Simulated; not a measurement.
# V_O (+1) in a 36-atom cell of LaOF (R-3m), part 2 of 2

How does the lattice of LaOF (R-3m) respond to V_O at charge +1, and which states lie at the filling edge? The model is a cell of 36 host atoms with 1 O taken out.

Plane-wave PAW DFT, PBEsol; relaxation and single points of a defect supercell at fixed charge in a uniform background.

So far: The starting structure; Relaxation, PBEsol.

## 2. Relaxation, PBEsol (continued)

Level of this step: plane-wave PAW DFT, PBEsol; relaxation of all atoms of a defect supercell at fixed charge in a uniform background.

The steps of the relaxation:

```
step  energy less that of the first step (eV)  largest force component (eV/Å)
   1                                   0.0000                          1.3883
   2                                  -0.8323                          1.0072
   3                                  -1.1635                          0.0998
   4                                  -1.1179                          0.3000
   5                                  -1.1708                          0.0349
   6                                  -1.1611                          0.0967
   7                                  -1.1721                          0.0151
```

Relaxation steps 4, 6 were tried and not accepted.

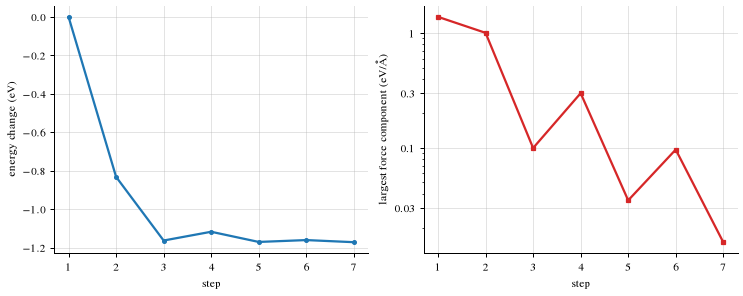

Energy and largest force along the relaxation.

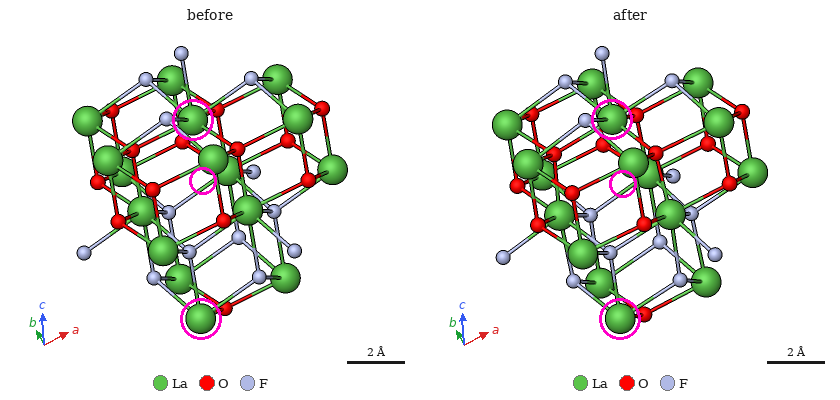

Before and after: the atoms that start within 5 Å of the centre. La25, which moves most, is ringed if it is among them. A ring with no atom in it marks the empty centre.

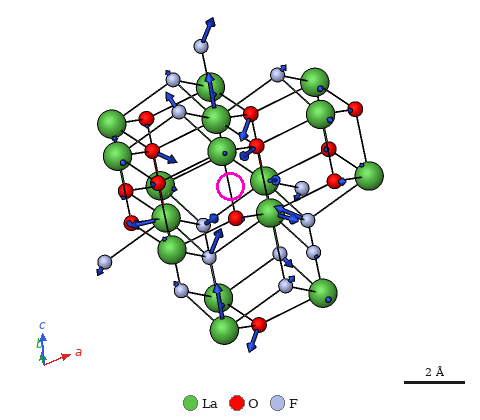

Displacements in the relaxation from the typed sites near the centre, exaggerated, the mean shift taken out; the longest in the cell stands for 0.15 Å. A ring marks the centre wherever it is empty.

The atoms that moved most (Å, from the sites as typed, ahead of the random displacement, the mean shift of all atoms taken out):

```
atom      dx      dy      dz  length
La25   0.005   0.005   0.147   0.147
 F28  -0.092   0.057   0.062   0.125
 F11   0.003  -0.099   0.070   0.121
 O22  -0.089  -0.060  -0.057   0.121
La20   0.083   0.072  -0.015   0.111
 La8  -0.030  -0.103  -0.011   0.108
 O27   0.075  -0.048  -0.061   0.108
 F34   0.076   0.051   0.042   0.100
```

Final coordinates:

```xyz
35
Lattice="-4.0132 6.9511 0.0000 -12.0397 0.0000 0.0000 -2.0066 1.1585 6.6894" Properties=species:S:1:pos:R:3 pbc="T T T"
La   -1.9895    1.1778    1.4882
La   -6.0341    3.4720    5.1863
O    -3.9927    2.3473    5.8049
O    -4.0330    2.3074    0.8588
F    -2.0019    1.1652    4.0851
F    -6.0497    3.4526    2.6393
La   -6.0003    1.1693    1.4896
La  -10.0678    3.3760    5.1610
O    -8.0497    2.3148    5.8006
O    -8.0367    2.3869    0.8110
F    -6.0219    1.0632    4.1609
F   -10.0456    3.4684    2.5985
La  -10.0324    1.1621    1.4694
La  -14.0522    3.4996    5.1616
O   -12.0345    2.3126    5.7945
O   -12.0458    2.3188    0.8489
F   -10.0378    1.1377    4.0607
F   -14.0334    3.4908    2.5790
La   -4.0042    4.6399    1.4977
La   -7.9479    7.0259    5.1573
O    -6.0180    5.8082    5.8020
O    -6.1136    5.7362    0.8074
F    -4.0203    4.6259    4.0846
F    -8.0257    6.9788    2.5992
La   -8.0265    4.6423    1.6437
La  -12.1278    6.9908    5.1435
O    -9.9633    5.7482    0.8029
F    -8.1238    4.6941    4.1526
F   -12.0244    6.9810    2.5380
La  -12.0216    4.6398    1.4890
La  -16.0797    6.9276    5.1676
O   -14.0401    5.8221    5.8056
O   -14.0639    5.7742    0.8586
F   -11.9690    4.6884    4.1325
F   -16.0821    6.9485    2.5527
```

The largest force component ends at 0.0151 eV/Å, within the tolerance of 0.02 eV/Å. The energy fell by 1.17 eV, counted from the randomly displaced start.

The atoms nearest to the centre after the run:

```
atom  distance (Å)
 La8         2.504
La26         2.505
La20         2.510
La25         2.518
 F28         2.760
 F11         2.770
 O22         2.775
 F34         2.793
 O27         2.794
 O10         2.809
```

## 3. Single point on the relaxed structure

The relaxed structure is kept and the sampling changed to a 2×2×2 shifted mesh. This run also reports how far each state near the gap is spread, and the spin density at the nuclei.

The sampling is now a 2×2×2 shifted mesh.

Contents of qp1_M1.point/input.yaml:

```yaml
crystal:
  checkpoint: "../qp1_M1.relax.run"
  host: checkpoint
total_charge: 1
basis:
  ecutwfc: 420
  xc_grid: 2
hamiltonian:
  xc: pbesol
kpoints:
  mp_grid: { grid: [2, 2, 2], shift: [0.5, 0.5, 0.5] }
magnetization:
  spin_polarized: true
  initial_magnetization: 1
  spin_locking: { lock_magnetization: hard }
scf:
  occupations: { method: fermi_dirac, width: 0.01 }
  max_iter: 60
output:
  forces: true
  eigenvalues: true
  charged_corrections:
    epsilon: [3.78, 3.78, 3.47]
    static_epsilon: [15.02, 15.02, 13.46]
    defect_position: [0.688649, 0.459099, 0.868105]
  eigenstates: { localisation: true }
  populations: true
  efg: {}
checkpoint:
  read: "../qp1_M1.relax.run"
  write: "../qp1_M1.point.run"
  compress: false
  write_wavefunctions: false
  write_every: 100000
```

Command:

```console
> dft run input.yaml --threads 2 --pin off --max-ram 3768MiB --backend cpu --events-out ev --progress --plain --runs-dir out
```

Numbers of over 12 decimals in the logs are rounded to 6 here.

Log:

```text
[...]
crystal.checkpoint: the structure is that of <dir>, a `relax` run, at its step 7: its result, under pbesol at a charge of 1 e; 35 atoms read, 0 with a starting moment; crystal.structure_sha256 for this input is
La: projections on atomic orbitals take those of the free atom [Kr 4d10] 4f0 5s2 5p6 5d1 6s2, of charge +0.00 (hamiltonian.pseudopotentials.projection_atoms); the dataset's partial waves leave at most 1.9e-5 of an orbital's norm unspanned inside its sphere
La: output.efg is read without spin–orbit coupling, which moves field gradients at and beside such atoms by some per cent and up to a factor of two; PAW files take it under magnetization.noncollinear and magnetization.spin_orbit
[...]
Crystal: 35 atoms, lattice volume = 559.829 Å³
Basis set: ecut = 420 eV, 10937 PW (Γ), exchange–correlation on 108×162×96 points (8 copies of the dense FFT grid, shifted against one another)
Bands: 176, of which v1, the nominal top of the filled ones, is band 141 counted from 1 (140 counted from 0)
Symmetry: 1 space group operations
[...]
k-points: 4 of 8 (time reversal used)
[...]
Stability of the state it starts from, as read at its close in the collinear treatment: not read negative (Ritz values of 1 − χ₀K, real part plus size of imaginary part, from 1.0 to 1.2, by its mixing steps under no symmetry); [...]
Starting moments: Σ|m| = 1 μB on 35 of 35 sites; this step starts from the density that it was given
[...]
iter 1 solved again at ethr=6.30e-6 eV; its pass at ethr=3.10e-3 eV (dr2=1.77e-2 eV) is discarded
[...]
SCF iter   9: F=-89793.178273 eV  HF=-89793.178272 eV  |F-HF|=2.60e-8  |Δ(HF+E_count)|=   1.27e-7  Δρ=1.22e-6 (↑1.17e-6 ↓1.22e-6)  dr2=4.45e-8  dr2_m=1.67e-10  M=1.000 μB ∫|m|=1.025 μB  ethr=3.56e-11  ⟨swp⟩=17.4  Hψ=7057  notcnv=0
SCF 1 converged in 9 iterations: F = -89793.178273 eV  dr2 = 4.45e-8
[...]
SCF converged after 9 iterations
[...]
Magnetization: 1.0000 μB (141.0000 up, 140.0000 down)
Absolute magnetization: 1.0256 μB (∫|ρ↑−ρ↓|, with the PAW one-centre terms)
[...]
Per-site moments (μB) at R_I (Å): [(0.000616756, 0.978730), (0.000756473, 0.974278), (-5.2023175568813644e-5, 0.975027), [... 32 left out ...]
Free energy (F): -89793.178273 eV
[...]
Internal energy: -89793.178273 eV  (E = F + TS)
E sigma→0 (E₀):  -89793.178273 eV
Fermi energy:    11.816621 (↑ 11.922062, ↓ 10.291016) eV
[...]
--- Forces (eV/Å), atoms counted from 1 ---
  atom   1  La    -0.14338631    -0.09321953     0.03537682
  atom   2  La     0.08932389     0.02131864    -0.03582209
  [... 5 atoms left out ...]
  atom   8  La     0.06902085     0.14634100    -0.07328825
  [... 1 atom left out ...]
  atom  10  O      0.06664554     0.07156183     0.05739146
  atom  11  F      0.00077455     0.05103673     0.02155103
  [... 8 atoms left out ...]
  atom  20  La    -0.01674884    -0.06481505     0.00019384
  [... 1 atom left out ...]
  atom  22  O      0.13507706     0.13912866     0.04219567
  [... 2 atoms left out ...]
  atom  25  La    -0.09608508    -0.05505671    -0.06849386
  atom  26  La     0.14784484    -0.04865895    -0.05470379
  atom  27  O      0.05373659     0.10079491     0.07674189
  atom  28  F      0.05212172    -0.01349950     0.06342061
  [... 5 atoms left out ...]
  atom  34  F     -0.01528734     0.01602063     0.02609179
  [... 1 atom left out ...]
  max |Σ_I F_I| component: 5.09e-5 eV/Å
--- PAW observables at the nuclei: V_zz in 10²¹ V/m², potentials from the cell's mean, atoms counted from 1 ---
  [... 14 lines on atoms farther from the defect left out ...]
  atom   8  La V_zz =   +14.824167   η = 0.1923   by run symmetry: allowed
            electrostatic potential = -9876.510078 V   contact ρ = 2244021.933714 e/Å³   contact ρ_s (e/Å³): all electrons +2.770323, valence +2.825174
  [... 2 lines on atoms farther from the defect left out ...]
  atom  10  O  V_zz =    -0.986616   η = 0.3558   by run symmetry: allowed
[...]
atom  11  F  V_zz =    +0.725694   η = 0.7127   by run symmetry: allowed
[...]
atom  20  La V_zz =   +13.436196   η = 0.2150   by run symmetry: allowed
[...]
atom  22  O  V_zz =    -1.091179   η = 0.1383   by run symmetry: allowed
[...]
atom  25  La V_zz =   +12.396143   η = 0.1445   by run symmetry: allowed
[...]
atom  26  La V_zz =   +13.338841   η = 0.3906   by run symmetry: allowed
[...]
atom  27  O  V_zz =    -0.912128   η = 0.3669   by run symmetry: allowed
[...]
atom  28  F  V_zz =    +0.938811   η = 0.4665   by run symmetry: allowed
[...]
atom  34  F  V_zz =    +0.743052   η = 0.5102   by run symmetry: allowed
[...]
F Makov-Payne    = n/a  (the rows are of the electrons' constant alone; dft place-levels tells what screens the charge)
[...]
--- Band table (eV; the first three rows and the last of 8) ---
[...]
[... further k-points left out ...]
--- Löwdin populations: 35 sites ---
  site symbol       q [e]    m [muB]
     0     La      9.9826     0.0032
     1     La      9.9861     0.0052
  [... 5 atoms left out ...]
     7     La     10.0755     0.2270
  [... 1 atom left out ...]
     9      O      6.5228    -0.0024
    10      F      7.3991     0.0021
  [... 8 atoms left out ...]
    19     La     10.0588     0.2162
  [... 1 atom left out ...]
    21      O      6.5254    -0.0028
  [... 2 atoms left out ...]
    24     La     10.0477     0.2234
    25     La     10.0660     0.2240
    26      O      6.5216    -0.0022
    27      F      7.3900     0.0087
  [... 5 atoms left out ...]
    33      F      7.3958     0.0022
  [... 1 atom left out ...]
  spilling = 0.002154 (of n_electrons = 281.000000)
```

The job ended after 2 min (2 threads of Arm Neoverse V2, shared host; peak memory 1.7 GiB; 4 min of CPU time).

Under PBEsol at a 2×2×2 shifted mesh the largest force component on this structure is 0.16 eV/Å, so it isn't at rest in these settings.

From eigenstates.tsv, first k-point; energies on the run's zero. The participation number counts the atoms that a state is spread over, of 35; bands count from 0.

```
spin  band  energy (eV)  occupation  participation  largest share on  share
down   134        7.755        1.00           13.2                O4   0.13
down   135        7.806        1.00            9.7               O16   0.22
down   136        7.829        1.00           13.4               O10   0.11
down   137        7.872        1.00           10.6               O33   0.20
down   138        7.949        1.00           12.2               O10   0.15
down   139        8.166        1.00           12.0               O33   0.15
down   140       12.376        0.00           10.5               La8   0.15
down   141       12.688        0.00           25.5              La13   0.06
down   142       12.797        0.00           24.2               La8   0.08
down   143       12.887        0.00           23.1              La26   0.07
down   144       12.925        0.00           22.9               La7   0.07
  up   135        7.804        1.00            9.8               O16   0.21
  up   136        7.826        1.00           13.5               O16   0.11
  up   137        7.870        1.00           10.4               O33   0.21
  up   138        7.947        1.00           12.1               O10   0.15
  up   139        8.163        1.00           12.0               O33   0.15
  up   140       11.222        1.00            9.1               La8   0.16
  up   141       12.632        0.00           25.6               La8   0.07
  up   142       12.696        0.00           21.6               La8   0.11
  up   143       12.796        0.00           20.0              La26   0.10
  up   144       12.868        0.00           24.3              La26   0.06
  up   145       12.981        0.00           21.4              La20   0.08
```

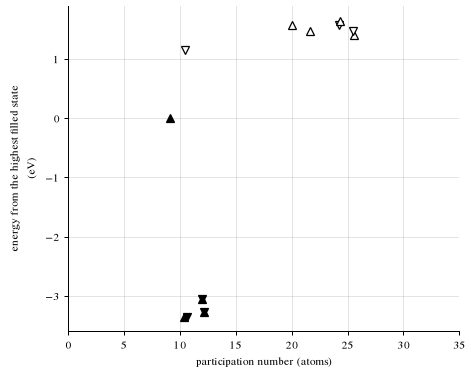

States next to the filling edge at the first k-point: energy against spread. Filled marks are occupied, open marks empty; triangles up and down are the spins.

Under PBEsol at the first k-point of a 2×2×2 shifted mesh, the highest filled state is spin up, spread over 9 of 35 atoms, and the lowest empty one, 1.15 eV above it, is spin down, spread over 10 of 35 atoms.

Valence electrons by atom (Löwdin), nearest atoms first, with the excess over far atoms of the same element, which can also hold differences between inequivalent host sites (the log counts sites from 0):

```
atom  distance from the centre (Å)  electrons  excess
 La8                          2.50     10.076   0.088
La26                          2.50     10.066   0.079
La20                          2.51     10.059   0.072
La25                          2.52     10.048   0.061
 F28                          2.76      7.390   0.004
 F11                          2.77      7.399   0.013
 O22                          2.78      6.525   0.018
 F34                          2.79      7.396   0.010
```

The largest moments in the atoms' spheres: La25 0.04, La26 0.04, La8 0.04, La20 0.04, F17 0.01, F28 0.01 μB.

Isotropic hyperfine couplings from the contact spin densities (Fermi contact term with core polarisation, no dipolar part), the largest:

```
atom  isotope  distance from the centre (Å)  contact spin density (e/Å³)  A (MHz)
 La8    139La                          2.50                         2.77    261.2
La26    139La                          2.50                         2.66    250.9
La20    139La                          2.51                         2.50    235.6
La25    139La                          2.52                         2.31    217.7
 F17      19F                          4.95                        0.190    118.5
 F28      19F                          2.76                        0.166    103.6
  F5      19F                          4.95                       0.0874     54.5
 F11      19F                          2.77                       0.0605     37.7
 F34      19F                          2.79                       0.0599     37.4
 La2    139La                          4.67                        0.175     16.5
```

From the caveats of place-levels on the PBEsol run of this state at a 2×2×2 shifted mesh, each cut to its opening words:

- charge +1 (1 μB): how wide its charge is, is not read beside other atoms or cores, and a band state would take no correction
- charge +1 (1 μB): its displacements don't fall off away from the defect: farther atoms stand 0.026 Å off the host's places

## 4. What came out

| Property | Result |
| --- | --- |
| charge | +1 |
| total moment | 1.00 μB, locked in the input |
| energy gained in the first finished relaxation of this state as set up | 1.17 eV, from the randomly displaced start |
| largest displacement from the ideal sites | 0.15 Å |
| atoms nearest to the centre | La 2.50, La 2.50, La 2.51, La 2.52, F 2.76, F 2.77, O 2.78, F 2.79, O 2.79, O 2.81 Å |
| correction by place-levels, image charge and alignment (PBEsol) | -0.04 eV |
| highest filled state at the first k-point | spin up, spread over 9 of 35 atoms |
| lowest empty state at the first k-point | 1.15 eV above it, spin down, spread over 10 of 35 atoms |

In words: At charge +1 the cell relaxes by 1.17 eV from its start (a figure that depends in part on that start) in its first finished relaxation; after the last one (PBEsol) atoms stand up to 0.15 Å from the ideal sites; at the first k-point the highest filled state is spread over 9 of 35 atoms and the lowest empty one lies 1.15 eV above it. place-levels (PBEsol) holds charge +1 at 1 μB, and puts (+2/+1) at 2.75 eV and (+1/0) at 3.68 eV above the valence top, with a gap of 4.21 eV. The energy fell by 1.172 eV from the randomly displaced start; against the sites as typed, La25 ends farthest off, by 0.15 Å, once the mean shift is taken out. Keep in mind: the images are only 7.1 Å apart; PBEsol makes the gap too small and tends to spread out bound carriers; spin–orbit coupling, which can matter with heavy atoms, is left out; force components of up to 0.16 eV/Å remain in a run at the final settings.

[Logs are printed without paths, hosts, clocks, repeated set-up lines and the standing remarks that a program may print on its own settings, such as how far it seeks lower states.]

[Hosts, paths, dates, database ids (printed as entryN), source tags and the programs' standing remarks are cut or masked in the printed files.]

[A defect's name tells the site on which it was built; relaxed atoms can leave that site.]

[For some hosts the program warned that the k-mesh of the response run may be too coarse for force constants and the static dielectric constant; such warnings are not shown here.]
